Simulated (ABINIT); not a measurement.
# LiF: electron bands

Griceite (LiF), cubic, space group Fm3̄m (No. 225), a = 4.028 Å. The bands below were calculated in ABINIT with the PBE functional (a plane-wave cutoff of 980 eV). Dots are the computed points. Zero is the top of the valence band.

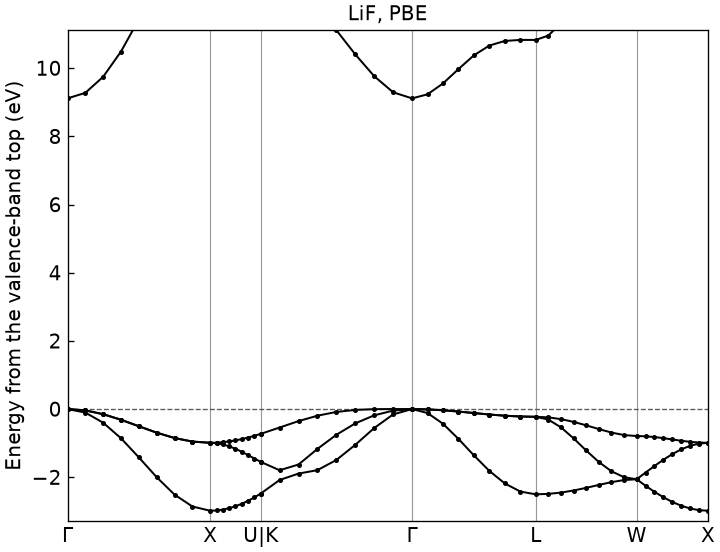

Both band edges lie at Γ on this path. The smallest gap on the path, 9.11 eV, is a vertical one to within 0.01 eV. The uppermost set of filled bands, three in number, spans 3.0 eV on these lines. Gaps from PBE tend to fall short of measured ones, often by a third or more.

Measured cost of this study's runs, whether or not they are used above (ABINIT, PBE, LiF, 2 atoms, cutoff 36 Ha), all on 4 MPI ranks of Intel Xeon Platinum 8488C (Sapphire Rapids), shared host:

| run | k-mesh | wall time |
| --- | --- | --- |
| SCF | 8×8×8 | 3.8 s |
| bands | – | 3 s |

Each time is that of one step. Some steps read the files of earlier runs, which need not all be listed here.
